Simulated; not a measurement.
## Os$_{3}$Pd: single-point calculation

Os$_{3}$Pd (4 atoms in the cell), computed with DFT PBE, scalar-relativistic, plane waves, PAW, spin-polarised.

The structure was made by a generator, so it may or may not be a known phase. Figures and captions count atoms from 1; the log counts them from 0 in places.

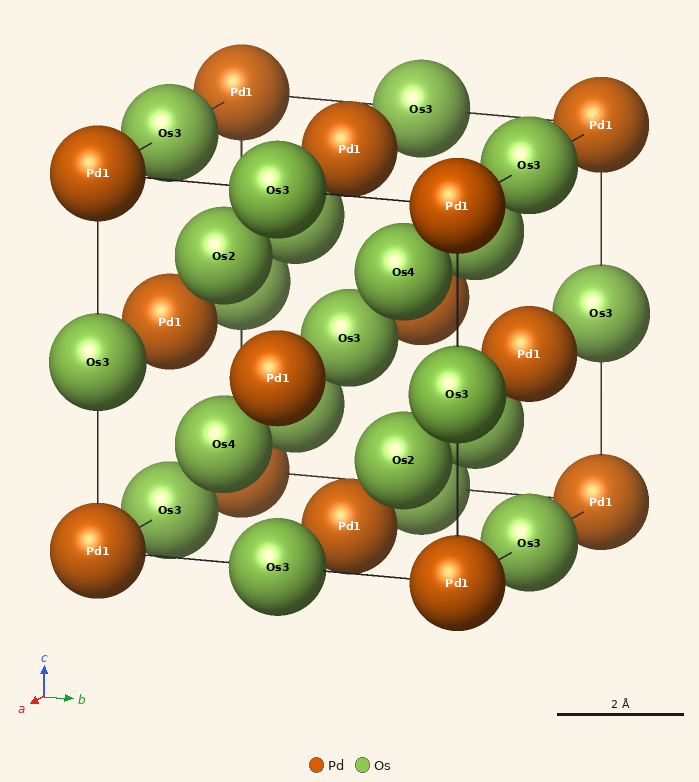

*The structure (spheres-only view of the cell 4 times as large as that of the calculation, set on its symmetry axes, seen slightly off an axis; atoms are numbered from 1 in the order of the input).*

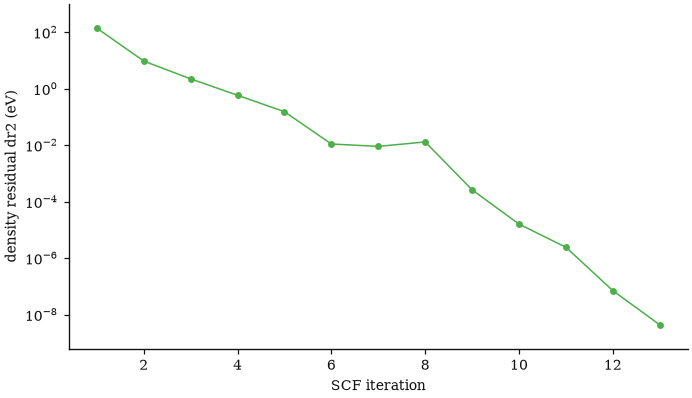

*Convergence of the self-consistent field: density residual dr2 against the SCF iteration.*

The residual falls almost steadily, with no more than small rises.

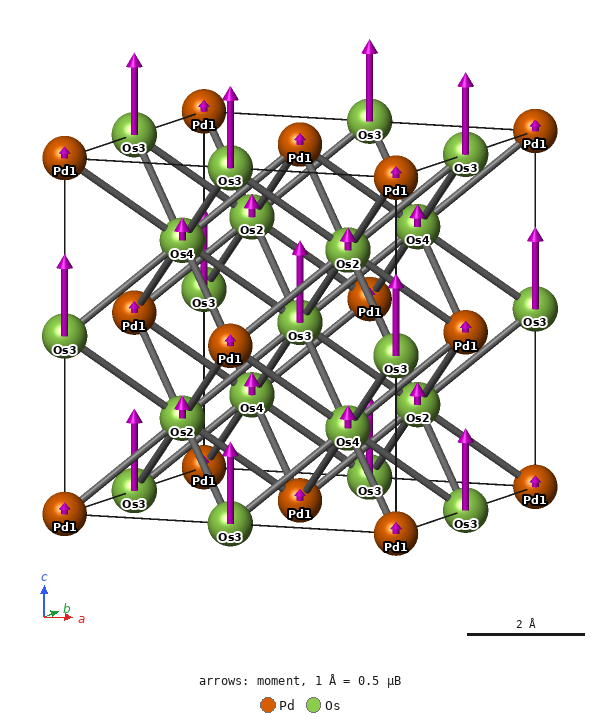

*Magnetic moments of the sites as pink arrows (ball-and-stick view of the cell 4 times as large as that of the calculation, set on its symmetry axes, seen slightly off an axis; atoms are numbered from 1 in the order of the input); small moments hardly show. The run is collinear, so the axis drawn is arbitrary.*

Site moments: Os3 (0.71 μB); Os2, Os4 (0.20 μB); Pd1 (0.10 μB). They are counted near the atoms and needn't add up to the moment of the cell.

These pictures come from the run below.

### Input
```yaml
crystal:
  lattice:
    - [0.0, 3.0953190088, 3.0953190088]
    - [3.0953190088, 0.0, 3.0953190088]
    - [3.0953190088, 3.0953190088, 0.0]
  atoms:
    - { symbol: Pd, position: [0.0, 0.0, 0.0], spin: 1.0 }
    - { symbol: Os, position: [0.25, 0.25, 0.25], spin: 1.0 }
    - { symbol: Os, position: [0.5, 0.5, 0.5], spin: 1.0 }
    - { symbol: Os, position: [0.75, 0.75, 0.75], spin: 1.0 }
basis:
  ecutwfc: 420
kpoints:
  mp_grid: { grid: [6, 6, 6] }
hamiltonian:
  xc: pbe
scf:
  occupations: { method: gaussian, width: 0.1 }
  lower_state_search: "off"
output:
  forces: true
  stress: true
  eigenvalues: true
  populations: true
magnetization:
  spin_polarized: true
```

Launch command:
```bash
dft run input.yaml --threads 1 --pin off --max-ram 2560MiB --backend cpu --events-out ev --progress --plain --runs-dir out
```

### What the program printed
```
Engine: dft, x86_64-unknown-linux-gnu
Pseudopotentials: kind: paw
Pseudopotential: Pd, paw, valence charge 18, recommended cutoff 420 eV (normal), Pd.paw
Pseudopotential: Os, paw, valence charge 16, recommended cutoff 420 eV (normal), Os.paw
Functional definition: PBE
  parameter kappa = 0.804
  parameter beta = 0.06672455060314922
  exchange = pbe_x(kappa = kappa, mu = beta*pi^2/3)
  correlation = pbe_c(beta = beta)
Crystal: 4 atoms, lattice volume = 59.313 Å³
Basis set: ecut = 420 eV, 1211 PW (Γ), exchange–correlation on 60×60×60 points (8 copies of the dense FFT grid, shifted against one another)
Bands: 42, of which v1, the nominal top of the filled ones, is band 33 counted from 1 (32 counted from 0)
Symmetry: 48 space group operations
Space group: Fm-3m (ITA 225), of the structure as read, at distance tolerance 3.9e-5 Å
Magnetic group: BNS 225.116 (UNI 1618), of the structure as read, at distance tolerance 3.9e-5 Å
k-points: 16 of 216
Non-local potential: Pd, projectors of the file, l = 0: 2, l = 1: 2, l = 2: 2, l = 3: 1
Non-local potential: Os, projectors of the file, l = 0: 3, l = 1: 2, l = 2: 2, l = 3: 1
PAW form: soft (Blöchl's): semilocal exchange-correlation on the pseudo side does not see the compensation charge
PAW one-centre angular grid: Pd, 590 points (default); XC on 64 Gauss nodes
PAW one-centre angular grid: Os, 590 points (default); XC on 64 Gauss nodes
Initial density: superposition of atomic densities (chi_scale 0.1, normalization cell)
Starting moments: Σ|m| = 4 μB on 4 of 4 sites
Initial wavefunctions: pseudopotential atomic-orbital guess
Functional: x = pbe(κ = 0.804, μ = 0.2195149727645171), c = pbe(β = 0.06672455060314922)
SCF iter   1: F=—  HF=-41131.647180 eV  |F-HF|=—  |Δ(HF+E_count)|=         —  Δρ=1.92e-1 (↑1.92e-1 ↓1.70e-1)  dr2=1.38e2  dr2_m=1.02e0  M=1.494 μB ∫|m|=1.500 μB  β_m=0.30  ethr=3.10e-3  ⟨swp⟩=5.3  Hψ=4346  notcnv=0  defer=3
preconditioner: auto → Kerker (q_TF=auto, 2.777 Å⁻¹)  [metal: Δε(μ)=0.031 eV  Ē_g=7.411 eV  σ=0.100 eV  W_gap=0.17  n_scr=14 (ndim 8)  ℏωp=28.1 eV  f_vac=0.000  D(μ)=5.00/eV (n_scr^D=58)]
spin=Collinear: Kerker preconditioning applied to the charge; magnetization (m = ρ↑ − ρ↓) channel mixes plain (no charge-response kernel on spin).
SCF iter   2: F=—  HF=-41124.771892 eV  |F-HF|=—  |Δ(HF+E_count)|=    6.88e0  Δρ=7.71e-2 (↑6.65e-2 ↓7.71e-2)  dr2=9.44e0  dr2_m=7.78e-1  M=0.984 μB ∫|m|=0.995 μB  β_m=0.30  ethr=3.10e-3  ⟨swp⟩=3.5  Hψ=3122  notcnv=0  defer=81
SCF iter   3: F=—  HF=-41123.794926 eV  |F-HF|=—  |Δ(HF+E_count)|=   9.77e-1  Δρ=4.23e-2 (↑3.89e-2 ↓4.23e-2)  dr2=2.21e0  dr2_m=3.03e-1  M=1.294 μB ∫|m|=1.298 μB  β_m=0.30  ethr=3.10e-3  ⟨swp⟩=2.2  Hψ=2069  notcnv=0  defer=89
SCF iter   4: F=—  HF=-41123.525501 eV  |F-HF|=—  |Δ(HF+E_count)|=   2.69e-1  Δρ=2.49e-2 (↑2.49e-2 ↓1.53e-2)  dr2=5.80e-1  dr2_m=1.34e-1  M=1.509 μB ∫|m|=1.511 μB  β_m=0.30  ethr=3.10e-3  ⟨swp⟩=2.5  Hψ=2185  notcnv=0  defer=89
SCF iter   5: F=—  HF=-41123.485806 eV  |F-HF|=—  |Δ(HF+E_count)|=   3.97e-2  Δρ=1.46e-2 (↑1.46e-2 ↓1.25e-2)  dr2=1.52e-1  dr2_m=7.91e-2  M=1.454 μB ∫|m|=1.458 μB  β_m=0.30  ethr=8.79e-4  ⟨swp⟩=2.2  Hψ=1828  notcnv=0  defer=85
Mixer restart at iter 5: flushing history
spin-set hold released at iteration 5 (site moments contracting): the magnetisation degrees of freedom join the quasi-Newton model from the next iteration; the mixer history was flushed
SCF iter   6: F=—  HF=-41123.484194 eV  |F-HF|=—  |Δ(HF+E_count)|=   1.61e-3  Δρ=1.04e-2 (↑9.13e-3 ↓1.04e-2)  dr2=1.09e-2  dr2_m=4.96e-2  M=1.409 μB ∫|m|=1.414 μB  β_m=0.49  ethr=2.30e-4  ⟨swp⟩=1.2  Hψ=1295  notcnv=0  defer=85
SCF iter   7: F=—  HF=-41123.503048 eV  |F-HF|=—  |Δ(HF+E_count)|=   1.89e-2  Δρ=6.07e-3 (↑6.07e-3 ↓4.54e-3)  dr2=8.99e-3  dr2_m=1.44e-2  M=1.379 μB ∫|m|=1.385 μB  β_m=0.66  ethr=1.65e-5  ⟨swp⟩=2.3  Hψ=2015  notcnv=0  defer=85
SCF iter   8: F=—  HF=-41123.512633 eV  |F-HF|=—  |Δ(HF+E_count)|=   9.58e-3  Δρ=2.90e-3 (↑8.03e-4 ↓2.90e-3)  dr2=1.29e-2  dr2_m=9.87e-4  M=1.320 μB ∫|m|=1.328 μB  β_m=0.59  ethr=1.36e-5  ⟨swp⟩=2.1  Hψ=1969  notcnv=0  defer=85
SCF iter   9: F=—  HF=-41123.512182 eV  |F-HF|=—  |Δ(HF+E_count)|=   4.52e-4  Δρ=1.32e-3 (↑1.32e-3 ↓9.39e-4)  dr2=2.59e-4  dr2_m=6.69e-4  M=1.331 μB ∫|m|=1.338 μB  β_m=0.80  ethr=1.36e-5  ⟨swp⟩=1.6  Hψ=1435  notcnv=0  defer=85
SCF iter  10: F=—  HF=-41123.512787 eV  |F-HF|=—  |Δ(HF+E_count)|=   6.05e-4  Δρ=3.05e-4 (↑3.05e-4 ↓1.99e-4)  dr2=1.59e-5  dr2_m=3.26e-5  M=1.328 μB ∫|m|=1.335 μB  β_m=0.90  ethr=3.93e-7  ⟨swp⟩=2.0  Hψ=2337  notcnv=0  defer=85
SCF iter  11: F=—  HF=-41123.512818 eV  |F-HF|=—  |Δ(HF+E_count)|=   3.14e-5  Δρ=3.89e-5 (↑3.07e-5 ↓3.89e-5)  dr2=2.40e-6  dr2_m=3.94e-7  M=1.328 μB ∫|m|=1.334 μB  β_m=0.95  ethr=2.41e-8  ⟨swp⟩=2.0  Hψ=2356  notcnv=0  defer=85
iter 12 did not close the SCF: its close was put off for a magnetic moment that had not settled (scf_convergence_deferred on its scf_iter line)
SCF iter  12: F=-41123.512818 eV  HF=-41123.512818 eV  |F-HF|=5.03e-8  |Δ(HF+E_count)|=   1.53e-7  Δρ=6.40e-6 (↑4.69e-6 ↓6.40e-6)  dr2=6.98e-8  dr2_m=2.17e-9  M=1.328 μB ∫|m|=1.335 μB  β_m=0.97  ethr=1.52e-10  ⟨swp⟩=8.4  Hψ=5479  notcnv=0
SCF iter  13: F=-41123.512818 eV  HF=-41123.512818 eV  |F-HF|=3.79e-9  |Δ(HF+E_count)|=   8.33e-9  Δρ=1.17e-6 (↑9.51e-7 ↓1.17e-6)  dr2=4.31e-9  dr2_m=4.90e-11  M=1.328 μB ∫|m|=1.335 μB  ethr=1.06e-10  ⟨swp⟩=1.9  Hψ=4031  notcnv=0
SCF 1 converged in 13 iterations: F = -41123.512818 eV  dr2 = 4.31e-9
  greatest PAW one-centre occupation: 1.000 electrons in one spin orbital (limit 2), on the Os atom at site 2 (counted from 0), in its partial waves of l = 0
SCF converged after 13 iterations
Magnetization: 1.3278 μB (33.6639 up, 32.3361 down)
Absolute magnetization: 1.3346 μB (∫|ρ↑−ρ↓|, with the PAW one-centre terms)
Spin contamination: 0.0235 ħ² per cell (⟨S²⟩ above its minimum at these occupations)
Per-site moments (μB) at R_I (Å): [(0.10168136136383392, 1.1057577689555382), (0.19952239985128006, 1.1057577689555385), (0.7148999828249237, 1.1057577689555382), (0.19952239985128, 1.1057577689555382)]
Free energy (F): -41123.512818 eV
Harris-Foulkes:  -41123.512818 eV  (|F-HF|=3.79e-9)
Internal energy: -41123.490757 eV  (E = F + TS)
E sigma→0 (E₀):  -41123.501788 eV
Entropy (-TS):   -0.022061 eV (-5.515 meV/atom)
Fermi energy:    23.388297 eV
--- Per-component energies (eV) ---
  E_band       = -396.307540
  E_kinetic    = 2198.793116
  E_local      = -4311.504444  (includes V_loc(G=0)·N_el)
  E_nonlocal   = 210.415668
  E_hartree    = 1762.387332
  E_xc         = -967.249549
  E_vxc        = -1061.686428  (∫ρ·V_xc dr)
  E_paw        = -30785.097689  (= ΣΔE_a)
  E_vpaw       = -957.098322  (= ΣTr[D̂ρ^β])
  E_aug_tail   = -0.000027  (compensation charges beyond the density's cutoff)
  E_ewald      = -9231.235164
  E_smearing   = -0.022061  (= −TS)
  E_closure    = 0.000000  (closes the sum)
  Σ components = -41123.512818   (vs F -41123.512818, Δ=0.00e0)
--- Forces (eV/Å), atoms counted from 1 ---
  atom   1  Pd    -0.00000000     0.00000000     0.00000000
  atom   2  Os     0.00000000     0.00000000    -0.00000000
  atom   3  Os     0.00000000     0.00000000    -0.00000000
  atom   4  Os    -0.00000000     0.00000000    -0.00000000
  max |Σ_I F_I| component: 9.25e-18 eV/Å
--- Stress (GPa, compression-positive) ---
        0.666265      -0.000000      -0.000000
        0.000000       0.666265      -0.000000
        0.000000      -0.000000       0.666265
  P = ⅓ Tr σ = 0.6663 GPa (6.663 kbar)
--- Band table (eV; the first three rows and the last of 32) ---
  k-point 0 ↑: bands = ["-63.4707", "-62.9883", "-62.9780", "-61.5048", "-27.2644", "-27.2644", "-27.2644", "-23.0078", "-23.0078", "-23.0078", "-22.4897", "-22.4897", "-22.4897", "-22.2826", "-22.2826", "-22.2826", "13.4176", "16.6039", "16.6039", "18.7971", "18.7971", "18.7971", "19.1124", "19.1124", "19.1124", "20.0063", "20.0063", "20.0063", "22.0685", "22.0685", "23.4048", "23.4048", "24.2474", "24.2474", "24.9761", "24.9761", "24.9761", "29.4433", "29.7141", "31.2697", "31.2697", "31.2697"]
  k-point 1 ↑: bands = ["-63.4696", "-62.9882", "-62.9790", "-61.5051", "-27.2648", "-27.2648", "-27.2642", "-23.0179", "-23.0179", "-23.0110", "-22.4737", "-22.4737", "-22.4506", "-22.3199", "-22.2876", "-22.2876", "13.8721", "16.8861", "16.8861", "18.0639", "18.5797", "18.5797", "19.3077", "19.3265", "19.3265", "19.8603", "19.8603", "20.4363", "22.0835", "22.0835", "23.3055", "23.3055", "23.4549", "23.9841", "23.9841", "24.7587", "24.7587", "29.3635", "30.1381", "31.5524", "31.5524", "31.5742"]
  k-point 2 ↑: bands = ["-63.4674", "-62.9873", "-62.9816", "-61.5056", "-27.2656", "-27.2656", "-27.2638", "-23.0369", "-23.0369", "-23.0068", "-22.4406", "-22.4406", "-22.4034", "-22.3744", "-22.3001", "-22.3001", "15.0847", "17.6483", "17.6483", "17.7828", "18.4350", "18.5272", "18.5272", "19.2536", "19.2536", "19.4097", "19.4097", "20.5618", "22.0733", "22.2221", "22.2221", "23.1289", "23.1289", "23.4761", "23.4761", "24.2914", "24.2914", "27.1525", "30.5472", "31.3856", "31.7489", "31.7489"]
  k-point 15 ↓: bands = ["-63.0660", "-62.8749", "-62.8723", "-61.4228", "-27.1838", "-27.1822", "-27.1781", "-22.7064", "-22.6439", "-22.5156", "-22.3597", "-22.2160", "-22.2091", "-22.1560", "-22.0869", "-22.0689", "16.6526", "16.8226", "17.2382", "17.6808", "18.7472", "18.7704", "19.4089", "19.6374", "19.7774", "19.8481", "21.0492", "21.3794", "21.5355", "21.6397", "22.5130", "22.6014", "23.7447", "23.7450", "24.4966", "24.6690", "25.0112", "25.2334", "25.3438", "25.5258", "32.7199", "33.8068"]
--- Löwdin populations: 4 sites ---
  site symbol       q [e]    m [muB]
     0     Pd     17.1778     0.0853
     1     Os     16.0522     0.2308
     2     Os     15.8370     0.7796
     3     Os     16.0522     0.2308
  spilling = 0.013345 (of n_electrons = 66.000000)
```

### File populations.tsv
```
# site	symbol	l	j	q_up	q_dn
# orbitals = lowdin
# n_electrons = 66.000000
# spilling = 0.013345
0	Pd	0_4S	-	0.998381	0.998299
0	Pd	1_4P	-	2.997964	2.997918
0	Pd	2_4D	-	4.635187	4.550064
1	Os	0_5S	-	0.995356	0.995284
1	Os	0_6S	-	0.535354	0.541108
1	Os	1_5P	-	2.998119	2.998011
1	Os	2_5D	-	3.612680	3.376322
2	Os	0_5S	-	0.993580	0.993540
2	Os	0_6S	-	0.495423	0.496114
2	Os	1_5P	-	2.998193	2.998000
2	Os	2_5D	-	3.821097	3.041020
3	Os	0_5S	-	0.995356	0.995284
3	Os	0_6S	-	0.535354	0.541108
3	Os	1_5P	-	2.998119	2.998011
3	Os	2_5D	-	3.612680	3.376322
```

### Key numbers

```tsv
quantity	value
outcome	converged
space group (tolerance 0.01 Å)	Fm-3m (225)
electrons treated	66
free energy	−41123.5128 eV
Fermi energy	23.388 eV
gap on the k-point mesh	none (metallic)
net moment of the cell	1.33 μB
integrated absolute moment	1.33 μB
pressure	0.67 GPa
largest force (length of the vector)	under 0.001 eV/Å
hardware	1 thread of Intel Xeon @ 2.70GHz, 189 GiB of memory available, shared host
wall time	9 s
peak memory	0.39 GiB
```

### Notes

Spin–orbit coupling is left out, which matters for Os.
